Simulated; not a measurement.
# Refractive index and extinction of AgBr

AgBr in the cubic space group Fm3̄m; a = 5.740 Å. The program computed the response with PBE, from independent transitions between the bands, on a mesh of 10 × 10 × 10 k-points with the bands interpolated in between, with Gaussian lines of 0.17 eV full width. The curves follow from the dielectric function.

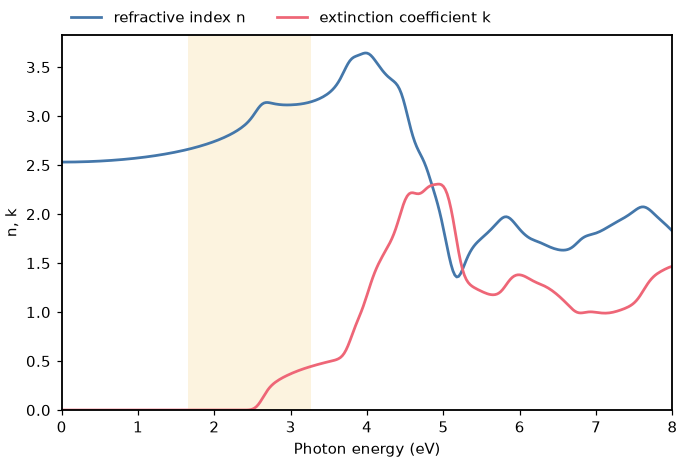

Far below the gap n is 2.53, and at 2 eV it has grown to 2.74. The smallest vertical gap is 2.61 eV. n is largest at 4.0 eV, with 3.64. k, which sets how fast the wave dies away, is largest at 4.9 eV (2.31). Visible light is shaded.

The attraction between electron and hole is left out; it would move strength to lower energies. Local fields are left out too. The smallest gap of all, 0.67 eV, is indirect; the weak absorption that sets in there needs phonons and is missing here. PBE as a rule gives too small gaps, so direct absorption probably starts at a higher energy in the real crystal.

Cost of the run (SCF, optical response and bands, PBE, AgBr, 2 atoms, k-mesh 7×7×7, cutoff 420 eV, dense mesh 10×10×10): 6.6 s of wall time on 4 threads of Intel Xeon Platinum 8375C at 2.90GHz (Ice Lake), shared host.
